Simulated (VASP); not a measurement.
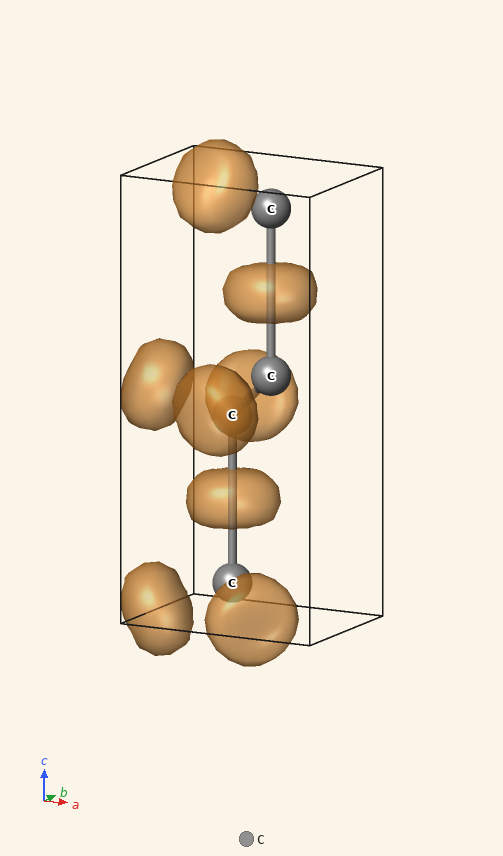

C. Isosurface of the electron localisation function at 0.8 (orange), seen slightly off an axis. Core shells and regions of very low density are left out. Sticks mark near contacts.

Space group P6₃/mmc; changed on purpose from its base cell (volume × 0.840); computed pressure about 110 GPa in this cell.

Level of theory: Kohn-Sham DFT of a periodic cell, r2SCAN, VASP PAW PBE potentials, recommended (VASP).

```
C
1.0
     2.36045    0.00000    0.00000
    -1.18022    2.04421    0.00000
     0.00000    0.00000    3.93791
C
4
Direct
  0.33333 0.66667 0.06339
  0.66667 0.33333 0.56339
  0.33333 0.66667 0.43661
  0.66667 0.33333 0.93661
```

Q: Describe the localisation domains.

A: At this value the surface marks out eight regions between bonded C–C atoms (shared pairs), counted in one cell of 4 atoms. Any copies at cell faces, edges or corners count once. Along the contacts the grid gives the following. C–C (1.45 Å): the ELF peaks at about 0.95 between the atoms; localised, covalent bonding.

Q: Does the calculation make it a metal, or give it a gap?

A: It is gapped, with a Kohn–Sham gap of 2.8 eV on the k-point mesh, an upper bound to the gap of this method.

Timing: the r2SCAN single point behind this (4 atoms in its input) took 2 min (wall time) on one MPI rank of Intel Xeon Platinum 8259CL (Skylake/Cascade Lake). Launch command: `mpirun -np 1 vasp_std > vasp.out`. The host was shared with other jobs.
